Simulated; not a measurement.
**V_Ca in CaO (Fm-3m), charge +1**

Wanted: the geometry of V_Ca at charge +1 in CaO (Fm-3m), and the states that it brings. We take a cell of 54 host atoms with 1 Ca taken out.

Calculated with an electronic-structure code; plane-wave PAW DFT, r2SCAN; relaxation and single points of a defect supercell at fixed charge in a uniform background.

## (1) Starting point

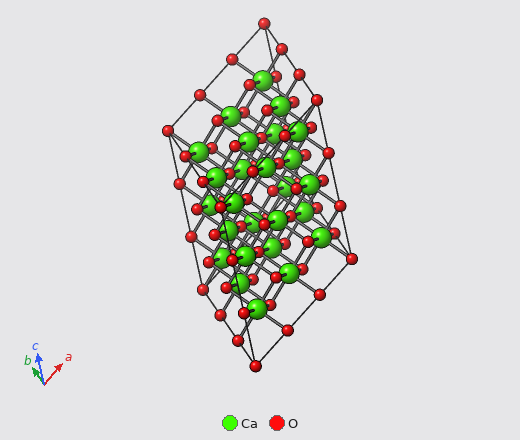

The starting structure, seen from a free direction (calcium green, oxygen red). Bonds to atoms that aren't drawn are left out. Some periodic images of atoms are drawn too.

The cell holds 53 atoms: 26 Ca and 27 O. Its edges and angles: a = 10.325 Å, b = 10.325 Å, c = 10.325 Å, α = 60.0°, β = 60.0°, γ = 60.0°. It derives from CaO (space group Fm-3m). Nearest the centre at fractional (0.667, 0.667, 0.333): O28 at 2.43 Å, O32 at 2.43 Å, O44 at 2.43 Å, O34 at 2.43 Å, O50 at 2.43 Å, O46 at 2.43 Å, Ca45 at 3.44 Å, Ca47 at 3.44 Å. The cell carries charge +1.

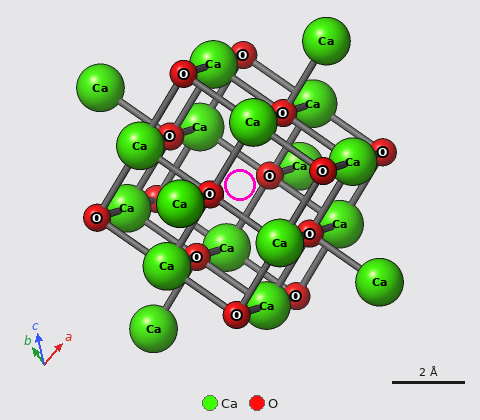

The atoms within 5 Å of the centre. A ring marks the centre wherever it is empty.

Known beforehand: the electronic dielectric constant, 3.85, and the static one, 16.67, computed on the host (DFPT, PBEsol, on the r2SCAN cell), and a cell off the functional's own equilibrium shifts the ionic part.

The relaxed host is scaled by +1.5 % along all axes; the dielectric constants are those of the unstrained host.

The cell's shortest repeat is 10.3 Å.

The run is spin-polarised, with the moment locked to 1 μB.

## (2) Relaxation, r2SCAN

Each atom starts 0.05 Å or so off its site in a random direction: a symmetric start keeps its symmetry, and would miss off-centre moves and Jahn–Teller distortions. Forces are taken at one point at (¼, ¼, ¼). The cell holds 1 electron fewer than the neutral one, with a uniform background that keeps it neutral on the whole. The electron count is odd, so at least one spin is unpaired; this run locks the moment at 1 μB.

Contents of qp1_M1.relax/input.yaml:

```yaml
crystal:
  lattice:
    - [0.0, 7.30097332, 7.30097332]
    - [7.30097332, 0.0, 7.30097332]
    - [7.30097332, 7.30097332, 0.0]
  atoms:
    - { symbol: Ca, position: [0.0, 0.0, 0.0] }
    - { symbol: O, position: [0.16666667, 0.16666667, 0.16666667] }
    - { symbol: Ca, position: [0.0, 0.0, 0.33333333] }
    - { symbol: O, position: [0.16666667, 0.16666667, 0.5] }
    - { symbol: Ca, position: [0.0, 0.0, 0.66666667] }
    - { symbol: O, position: [0.16666667, 0.16666667, 0.83333333] }
    - { symbol: Ca, position: [0.0, 0.33333333, 0.0] }
    - { symbol: O, position: [0.16666667, 0.5, 0.16666667] }
    - { symbol: Ca, position: [0.0, 0.33333333, 0.33333333] }
    - { symbol: O, position: [0.16666667, 0.5, 0.5] }
    - { symbol: Ca, position: [0.0, 0.33333333, 0.66666667] }
    - { symbol: O, position: [0.16666667, 0.5, 0.83333333] }
    - { symbol: Ca, position: [0.0, 0.66666667, 0.0] }
    - { symbol: O, position: [0.16666667, 0.83333333, 0.16666667] }
    - { symbol: Ca, position: [0.0, 0.66666667, 0.33333333] }
    - { symbol: O, position: [0.16666667, 0.83333333, 0.5] }
    - { symbol: Ca, position: [0.0, 0.66666667, 0.66666667] }
    - { symbol: O, position: [0.16666667, 0.83333333, 0.83333333] }
    - { symbol: Ca, position: [0.33333333, 0.0, 0.0] }
    - { symbol: O, position: [0.5, 0.16666667, 0.16666667] }
    - { symbol: Ca, position: [0.33333333, 0.0, 0.33333333] }
    - { symbol: O, position: [0.5, 0.16666667, 0.5] }
    - { symbol: Ca, position: [0.33333333, 0.0, 0.66666667] }
    - { symbol: O, position: [0.5, 0.16666667, 0.83333333] }
    - { symbol: Ca, position: [0.33333333, 0.33333333, 0.0] }
    - { symbol: O, position: [0.5, 0.5, 0.16666667] }
    - { symbol: Ca, position: [0.33333333, 0.33333333, 0.33333333] }
    - { symbol: O, position: [0.5, 0.5, 0.5] }
    - { symbol: Ca, position: [0.33333333, 0.33333333, 0.66666667] }
    - { symbol: O, position: [0.5, 0.5, 0.83333333] }
    - { symbol: Ca, position: [0.33333333, 0.66666667, 0.0] }
    - { symbol: O, position: [0.5, 0.83333333, 0.16666667] }
    - { symbol: Ca, position: [0.33333333, 0.66666667, 0.33333333] }
    - { symbol: O, position: [0.5, 0.83333333, 0.5] }
    - { symbol: Ca, position: [0.33333333, 0.66666667, 0.66666667] }
    - { symbol: O, position: [0.5, 0.83333333, 0.83333333] }
    - { symbol: Ca, position: [0.66666667, 0.0, 0.0] }
    - { symbol: O, position: [0.83333333, 0.16666667, 0.16666667] }
    - { symbol: Ca, position: [0.66666667, 0.0, 0.33333333] }
    - { symbol: O, position: [0.83333333, 0.16666667, 0.5] }
    - { symbol: Ca, position: [0.66666667, 0.0, 0.66666667] }
    - { symbol: O, position: [0.83333333, 0.16666667, 0.83333333] }
    - { symbol: Ca, position: [0.66666667, 0.33333333, 0.0] }
    - { symbol: O, position: [0.83333333, 0.5, 0.16666667] }
    - { symbol: Ca, position: [0.66666667, 0.33333333, 0.33333333] }
    - { symbol: O, position: [0.83333333, 0.5, 0.5] }
    - { symbol: Ca, position: [0.66666667, 0.33333333, 0.66666667] }
    - { symbol: O, position: [0.83333333, 0.5, 0.83333333] }
    - { symbol: Ca, position: [0.66666667, 0.66666667, 0.0] }
    - { symbol: O, position: [0.83333333, 0.83333333, 0.16666667] }
    - { symbol: O, position: [0.83333333, 0.83333333, 0.5] }
    - { symbol: Ca, position: [0.66666667, 0.66666667, 0.66666667] }
    - { symbol: O, position: [0.83333333, 0.83333333, 0.83333333] }
  host:
    repeats: [3, 3, 3]
    atoms:
      - { symbol: Ca, position: [0.0, 0.0, 0.0] }
      - { symbol: O, position: [0.5, 0.5, 0.5] }
total_charge: 1
basis:
  ecutwfc: 500
  xc_grid: 2
hamiltonian:
  xc: r2scan
  pseudopotentials: { kind: paw, paw: { folder: soft_1 } }
kpoints:
  mp_grid: { grid: [1, 1, 1], shift: [0.25, 0.25, 0.25] }
magnetization:
  spin_polarized: true
  initial_magnetization: 1
  spin_locking: { lock_magnetization: hard }
scf:
  occupations: { method: fixed }
  max_iter: 80
output:
  forces: true
  charged_corrections:
    epsilon: 3.85
    static_epsilon: 16.67
    defect_position: [0.666667, 0.666667, 0.333333]
relax:
  f_tol: 0.02
  max_steps: 80
  random_displacement: { amplitude: 0.05, seed: 1120 }
checkpoint:
  write: "../qp1_M1.relax.run"
  compress: false
  write_wavefunctions: true
  write_every: 100000
```

Started as:

```bash
dft run input.yaml --threads 4 --pin off --max-ram 15073MiB --backend cpu --events-out ev --progress --plain --runs-dir out
```

Numbers of over 12 decimals in the logs are rounded to 6 here.

The program printed:

```text
[... repeated set-up lines and file paths are left out, and long positions are rounded to six places ...]
Warning: This run holds its total moment fixed (magnetization.spin_locking.lock_magnetization: hard) and mixes its density by anderson or broyden (scf.mixing.algorithm, typed or taken by auto). [...]
Engine: dft, aarch64-unknown-linux-gnu
Pseudopotentials: kind: paw
Pseudopotential: Ca, paw, valence charge 10, recommended cutoff 500 eV (meta_gga), soft_1/Ca.paw
Pseudopotential: O, paw, valence charge 6, recommended cutoff 500 eV (meta_gga), soft_1/O.paw
Functional definition: r2SCAN
  parameter k0 = 0.174
  parameter k1 = 0.065
  parameter a1 = 4.9479
  exchange = r2scan_x(k0 = k0, k1 = k1, a1 = a1)
  correlation = r2scan_c
Crystal: 53 atoms, lattice volume = 778.345 Å³
Basis set: ecut = 500 eV, 19795 PW (Γ), exchange–correlation on 160×160×160 points (8 copies of the dense FFT grid, shifted against one another)
Bands: 264, of which v1, the nominal top of the filled ones, is band 211 counted from 1 (210 counted from 0)
Symmetry: 1 space group operations
k-points: 1
Non-local potential: Ca, projectors of the file, l = 0: 3, l = 1: 2, l = 2: 2
Non-local potential: O, projectors of the file, l = 0: 2, l = 1: 2, l = 2: 1
PAW form: soft (Blöchl's): semilocal exchange-correlation on the pseudo side does not see the compensation charge
PAW frozen core: Ca, regenerated for the run's functional (the file was generated under x = pbe(κ = 0.804, μ = 0.219515), c = pbe(β = 0.066725))
PAW frozen core: O, regenerated for the run's functional (the file was generated under x = pbe(κ = 0.804, μ = 0.219515), c = pbe(β = 0.066725))
PAW one-centre angular grid: Ca, 302 points (default); XC on 160 Gauss nodes
PAW one-centre angular grid: O, 302 points (default); XC on 160 Gauss nodes
Initial density: superposition of atomic densities (chi_scale 0.1, normalization cell, long waves kept (reshape's long-wave potential 0.27 eV rms))
Starting moments: Σ|m| = 1 μB on 53 of 53 sites
Initial wavefunctions: pseudopotential atomic-orbital guess
Functional: x = r2scan, c = r2scan; τ floored in thin density (d = 2e-4 eV/Å³)
SCF iter   1: F=—  HF=-62824.604903 eV  |F-HF|=—  |Δ(HF+E_count)|=         —  Δρ=5.04e-2 (↑4.66e-2 ↓5.04e-2)  dr2=8.02e1  dr2_τ=4.32e-1  dr2_m=1.80e-1  M=1.000 μB ∫|m|=1.097 μB  β_m=1.20  ethr=3.10e-3  ⟨swp⟩=6.0  Hψ=1612  notcnv=0  defer=104
preconditioner: auto → Resta (q_TF=auto, 2.463 Å⁻¹)  ε∞=3.0  [insulator: Δε(μ)=0.040 eV  Ē_g=18.044 eV  n_scr=180 (ndim 8)  ℏωp=25.6 eV  f_vac=0.002  ε∞_Penn≈3.0]
spin=Collinear: Resta preconditioning applied to the charge; magnetization (m = ρ↑ − ρ↓) channel mixes plain (no charge-response kernel on spin).
SCF iter   2: F=—  HF=-62814.960450 eV  |F-HF|=—  |Δ(HF+E_count)|=    9.64e0  Δρ=2.70e-2 (↑2.70e-2 ↓2.61e-2)  dr2=2.57e1  dr2_τ=4.69e-1  dr2_m=4.80e-1  M=1.000 μB ∫|m|=2.112 μB  β_m=1.20  ethr=3.10e-3  ⟨swp⟩=6.0  Hψ=1436  notcnv=0  defer=101  κ⁻¹=1.0e0(r=1)
SCF iter   3: F=—  HF=-62813.443343 eV  |F-HF|=—  |Δ(HF+E_count)|=    1.52e0  Δρ=2.27e-2 (↑2.27e-2 ↓1.99e-2)  dr2=1.65e1  dr2_τ=2.60e-1  dr2_m=3.45e-1  M=1.000 μB ∫|m|=1.712 μB  β_m=1.20  ethr=3.10e-3  ⟨swp⟩=2.0  Hψ=783  notcnv=0  defer=101  κ⁻¹=3.3e-1(r=2)
SCF iter   4: F=—  HF=-62813.568850 eV  |F-HF|=—  |Δ(HF+E_count)|=   1.26e-1  Δρ=1.85e-2 (↑1.85e-2 ↓1.79e-2)  dr2=1.15e1  dr2_τ=1.57e-1  dr2_m=4.50e-1  M=1.000 μB ∫|m|=2.522 μB  β_m=1.20  ethr=3.10e-3  ⟨swp⟩=2.0  Hψ=623  notcnv=0  defer=101  κ⁻¹=1.6e-1(r=3)
SCF iter   5: F=—  HF=-62813.350813 eV  |F-HF|=—  |Δ(HF+E_count)|=   2.18e-1  Δρ=1.18e-2 (↑1.18e-2 ↓1.13e-2)  dr2=4.58e0  dr2_τ=4.67e-2  dr2_m=1.31e-1  M=1.000 μB ∫|m|=2.773 μB  β_m=1.20  ethr=2.73e-3  ⟨swp⟩=2.0  Hψ=570  notcnv=0  defer=101  κ⁻¹=1.9e-2(r=4)
SCF iter   6: F=—  HF=-62813.675077 eV  |F-HF|=—  |Δ(HF+E_count)|=   3.24e-1  Δρ=1.40e-2 (↑7.16e-3 ↓1.40e-2)  dr2=3.56e0  dr2_τ=5.58e-2  dr2_m=2.63e-1  M=1.000 μB ∫|m|=2.768 μB  β_m=1.20  ethr=1.09e-3  ⟨swp⟩=2.5  Hψ=652  notcnv=0  defer=103  κ⁻¹=1.8e-2(r=5)
SCF iter   7: F=—  HF=-62813.773943 eV  |F-HF|=—  |Δ(HF+E_count)|=   9.89e-2  Δρ=9.28e-3 (↑5.93e-3 ↓9.28e-3)  dr2=1.87e0  dr2_τ=1.97e-2  dr2_m=9.39e-2  M=1.000 μB ∫|m|=2.968 μB  β_m=1.20  ethr=8.46e-4  ⟨swp⟩=2.0  Hψ=674  notcnv=0  defer=102  κ⁻¹=3.3e-3(r=6)
SCF iter   8: F=—  HF=-62814.259708 eV  |F-HF|=—  |Δ(HF+E_count)|=   4.86e-1  Δρ=2.18e-2 (↑1.13e-2 ↓2.18e-2)  dr2=7.57e0  dr2_τ=1.20e-1  dr2_m=9.90e-1  M=1.000 μB ∫|m|=3.296 μB  β_m=1.20  ethr=4.45e-4  ⟨swp⟩=3.0  Hψ=656  notcnv=0  defer=102  κ⁻¹=1.9e-3(r=7)
SCF iter   9: F=—  HF=-62814.214260 eV  |F-HF|=—  |Δ(HF+E_count)|=   4.54e-2  Δρ=1.65e-2 (↑1.20e-2 ↓1.65e-2)  dr2=5.88e0  dr2_τ=7.71e-2  dr2_m=6.07e-1  M=1.000 μB ∫|m|=3.297 μB  β_m=1.20  ethr=4.45e-4  ⟨swp⟩=2.0  Hψ=629  notcnv=0  defer=101  κ⁻¹=7.5e-4(r=8)
SCF iter  10: F=—  HF=-62814.174607 eV  |F-HF|=—  |Δ(HF+E_count)|=   3.97e-2  Δρ=1.23e-2 (↑1.23e-2 ↓9.65e-3)  dr2=4.05e0  dr2_τ=4.40e-2  dr2_m=2.64e-1  M=1.000 μB ∫|m|=3.295 μB  β_m=1.20  ethr=4.45e-4  ⟨swp⟩=2.5  Hψ=650  notcnv=0  defer=102  κ⁻¹=1.2e-3(r=8)
[...]
relax step   5: F+E_penalty+E_count = -62815.30213626 eV  Δ(F+E_penalty+E_count) = -3.291e-3 eV  max|allowed force component| = 2.616e-2 eV/Å  Δτ_max = 0.0166 Å  (15 SCF iters, accepted)
relax step   6: F+E_penalty+E_count = -62815.30223003 eV  Δ(F+E_penalty+E_count) = -9.376e-5 eV  max|allowed force component| = 2.701e-2 eV/Å  Δτ_max = 0.0089 Å  (12 SCF iters, accepted)
[...]
relax step   7: F+E_penalty+E_count = -62815.30276230 eV  Δ(F+E_penalty+E_count) = -5.323e-4 eV  max|allowed force component| = 2.744e-3 eV/Å  Δτ_max = 0.0042 Å  (11 SCF iters, accepted)
NSCF: frozen V_eff on 1 k-points
the band table was solved once a step of the walk had ended and its energy, with any forces and stress, was formed, with the checks that follow a solve (2528 applications of the Hamiltonian). They found nothing against the state; [...]
iter 1 solved again at ethr=4.67e-12 eV; its pass at ethr=3.10e-3 eV (dr2=1.97e-8 eV) is discarded
SCF iter   1: F=—  HF=-62815.302762 eV  |F-HF|=—  |Δ(HF+E_count)|=         —  Δρ=1.16e-6 (↑9.35e-7 ↓1.16e-6)  dr2=1.97e-8  dr2_τ=5.35e-10  dr2_m=1.44e-9  M=1.000 μB ∫|m|=2.423 μB  β_m=1.20  ethr=4.67e-12  ⟨swp⟩=1.0  Hψ=1468  notcnv=0
SCF iter   2: F=-62815.302762 eV  HF=-62815.302762 eV  |F-HF|=3.85e-9  |Δ(HF+E_count)|=   2.25e-9  Δρ=7.10e-7 (↑7.04e-7 ↓7.10e-7)  dr2=7.85e-9  dr2_τ=2.81e-10  dr2_m=3.55e-10  M=1.000 μB ∫|m|=2.423 μB  ethr=4.67e-12  ⟨swp⟩=2.0  Hψ=907  notcnv=0
SCF 8 converged in 2 iterations: F = -62815.302762 eV  dr2 = 7.85e-9
NSCF: frozen V_eff on 1 k-points
the band table was solved once a step of the walk had ended and its energy, with any forces and stress, was formed, with the checks that follow a solve (1791 applications of the Hamiltonian). They found nothing against the state; [...]
SCF converged after 2 iterations
Stability not checked: this state was not tested for a lower state beside it, because the mixer in use, unlike msr1, does not test its closes by its own steps (another_mixer; see scf.mixing.algorithm and scf.lower_state_search)
Magnetization: 1.0000 μB (211.0000 up, 210.0000 down)
Absolute magnetization: 2.4317 μB (∫|ρ↑−ρ↓|, with the PAW one-centre terms)
Spin contamination: 0.6615 ħ² per cell (⟨S²⟩ above its minimum at these occupations)
Per-site moments (μB) at R_I (Å): [(-4.55205571108481e-6, 0.927991), (0.062878, 1.004171), (-0.00136694, 1.004438), [... 50 left out ...]
Free energy (F): -62815.302762 eV
Harris-Foulkes:  -62815.302762 eV  (|F-HF|=3.85e-9)
Internal energy: -62815.302762 eV  (E = F + TS)
E sigma→0 (E₀):  -62815.302762 eV
Fermi energy:    6.344928 (↑ 6.337083, ↓ 6.344928) eV
--- Per-component energies (eV) ---
  E_band       = -3347.732944
  E_kinetic    = 11201.233900
  E_local      = -25179.468283  (includes V_loc(G=0)·N_el)
  E_nonlocal   = 3720.604476
  E_hartree    = 8468.295781
  E_xc         = -5249.335488
  E_vxc        = -7479.709556  (∫ρ·V_xc dr)
  E_paw        = -27086.310921  (= ΣΔE_a)
  E_vpaw       = -3010.703489  (= ΣTr[D̂ρ^β])
  E_aug_tail   = 0.006538  (compensation charges beyond the density's cutoff)
  E_vtau       = 463.711407  (kinetic-family band-sum trace: ∫τ·v_τ [+ j·A + Jᵃ·Aᵃ] dr)
  E_ewald      = -28683.729051
  E_core_change = -6.599714  (= ΣΔE_core)
  E_smearing   = -0.000000  (= −TS)
  E_closure    = -0.000000  (closes the sum)
  E_deformation_potential = 17.917883  (in the stress; not in F)
  Σ components = -62815.302762   (vs F -62815.302762, Δ=0.00e0)
--- Forces (eV/Å), atoms counted from 1 ---
  atom   1  Ca    -0.00003007     0.00052983    -0.00162505
  atom   2  O      0.00065201     0.00014383    -0.00054330
  [... 25 atoms left out ...]
  atom  28  O      0.00031801    -0.00038440     0.00051054
  [... 3 atoms left out ...]
  atom  32  O      0.00019295     0.00051222    -0.00062570
  atom  33  Ca     0.00247087    -0.00101186    -0.00088128
  atom  34  O      0.00004123     0.00029465    -0.00048955
  atom  35  Ca     0.00036275    -0.00187654    -0.00001028
  [... 8 atoms left out ...]
  atom  44  O      0.00134635    -0.00007552    -0.00038970
  atom  45  Ca     0.00034155     0.00007356    -0.00189100
  atom  46  O      0.00025432    -0.00051878    -0.00046479
  atom  47  Ca     0.00045615     0.00041625    -0.00086954
  [... 2 atoms left out ...]
  atom  50  O      0.00012136     0.00047242    -0.00090593
  [... 3 atoms left out ...]
  max |Σ_I F_I| component: 2.55e-2 eV/Å
--- Charged-cell corrections in eV (Makov–Payne, q = +1.000 e, ε = 16.670) ---
  F (periodic)     = -62815.302762  (uncorrected; the corrections below are reported, never added to it)
  E_corr1          = +0.135613  (monopole, q²α_M/2εL)
  F Makov-Payne    = -62815.167149  (F + E_corr1; no measured alignment; for a localised charge, not one spread in a band: unchecked)
  no potential alignment in this run, which stands beside a crystal: run the host's input off dft write-host-input, and read the two finished runs by dft place-levels (neither reads a slab, a wire or a sheet, whose cell leaves a vacuum)
--- Band table (eV) ---
  k-point 0 ↑: bands = ["-32.6630", "-32.6379", "-32.6268", "-32.6199", [... 256 left out ...] "14.6792", "14.7579", "14.7657", "14.7960"]
  k-point 0 ↓: bands = ["-32.6648", "-32.6390", "-32.6278", "-32.6225", [... 256 left out ...] "14.6895", "14.7698", "14.7752", "14.7975"]
--- Relaxed structure (7 steps of the walk, 7 accepted, 0 SCFs on fresh bases) ---
  F+E_penalty+E_count = -62815.30276230 eV   max|allowed force component| = 2.744e-3 eV/Å
  atoms:
    - { symbol: Ca, position: [0.001406, 0.000780, -0.001327] }
    - { symbol: O, position: [0.166904, 0.166263, 0.166115] }
    [... 25 atoms left out ...]
    - { symbol: O, position: [0.486833, 0.486184, 0.513318] }
    [... 3 atoms left out ...]
    - { symbol: O, position: [0.487470, 0.846215, 0.153578] }
    - { symbol: Ca, position: [0.336956, 0.665892, 0.333912] }
    - { symbol: O, position: [0.486829, 0.846386, 0.512426] }
    - { symbol: Ca, position: [0.337874, 0.666512, 0.662076] }
    [... 8 atoms left out ...]
    - { symbol: O, position: [0.846850, 0.486822, 0.153575] }
    - { symbol: Ca, position: [0.666561, 0.336305, 0.333895] }
    - { symbol: O, position: [0.847019, 0.486194, 0.512443] }
    - { symbol: Ca, position: [0.667163, 0.337272, 0.662029] }
    [... 2 atoms left out ...]
    - { symbol: O, position: [0.847330, 0.846722, 0.152489] }
    [... 3 atoms left out ...]
```

The job ended after 5.4 min (4 threads of Arm Neoverse V2, shared host; peak memory 3.3 GiB).

Step by step:

```tsv
step	energy less that of the first step (eV)	largest force component (eV/Å)
1	0.0000	1.1367
2	-0.8962	0.6635
3	-1.1191	0.1274
4	-1.1265	0.0673
5	-1.1297	0.0262
6	-1.1298	0.0270
7	-1.1304	0.0027
```

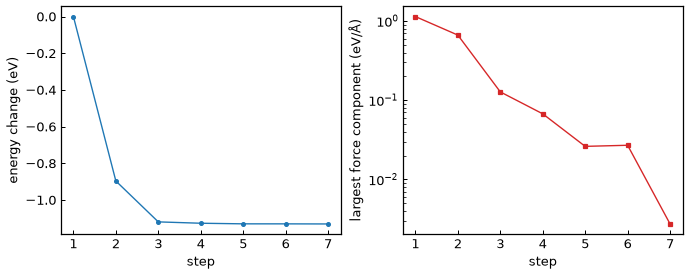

Energy and largest force along the relaxation.

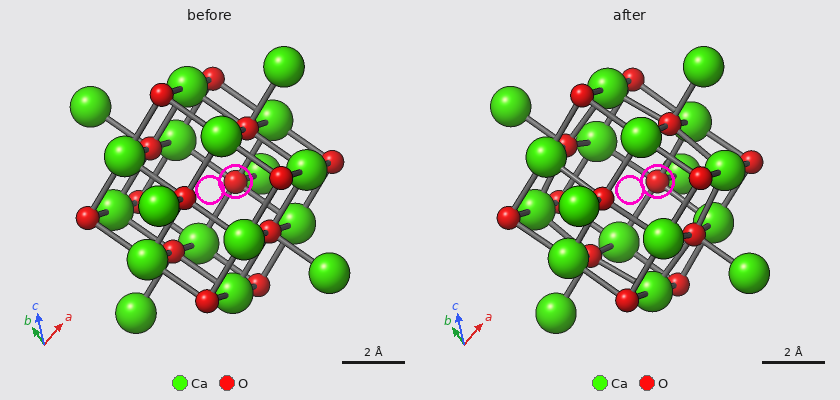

Before and after: the atoms that start within 5 Å of the centre. O50, which moves most, is ringed if it is among them. A ring with no atom in it marks the empty centre.

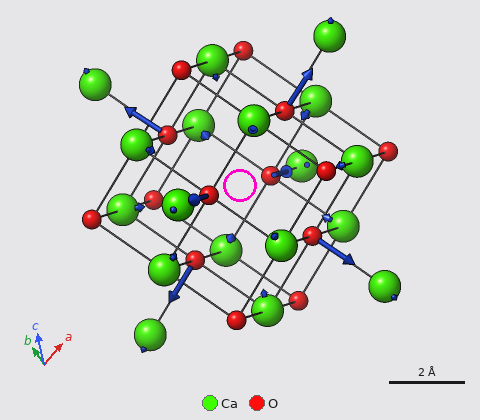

Displacements in the relaxation from the typed sites near the centre, exaggerated, the mean shift taken out; the longest in the cell stands for 0.20 Å. A ring marks the centre wherever it is empty.

The atoms that moved most (Å, from the sites as typed, ahead of the random displacement, the mean shift of all atoms taken out):

```tsv
atom	dx	dy	dz	length
O50	-0.002	-0.002	0.201	0.201
O28	0.000	0.000	-0.196	0.196
O46	-0.006	0.190	0.000	0.190
O34	0.190	-0.006	0.000	0.190
O44	-0.188	0.002	0.004	0.188
O32	0.002	-0.188	0.004	0.188
Ca15	-0.003	-0.042	-0.034	0.054
Ca39	-0.042	-0.003	-0.034	0.054
```

The largest force component ends at 0.0027 eV/Å, within the tolerance of 0.02 eV/Å. The energy fell by 1.13 eV, counted from the randomly displaced start.

The atoms nearest to the centre after the run:

```tsv
atom	distance (Å)
O34	2.620
O32	2.621
O46	2.624
O44	2.625
O28	2.631
O50	2.634
Ca39	3.384
Ca15	3.387
Ca37	3.393
Ca21	3.393
Ca35	3.395
Ca13	3.396
Ca47	3.397
Ca9	3.399
Ca33	3.405
Ca52	3.405
```

(Part 1 of 2 ends here.)

[Logs are printed without paths, hosts, clocks, repeated set-up lines and the standing remarks that a program may print on its own settings, such as how far it seeks lower states.]

[Hosts, paths, dates, database ids (printed as entryN), source tags and the programs' standing remarks are cut or masked in the printed files.]

[A defect's name tells the site on which it was built; relaxed atoms can leave that site.]

[For some hosts the program warned that the k-mesh of the response run may be too coarse for force constants and the static dielectric constant; such warnings are not shown here.]
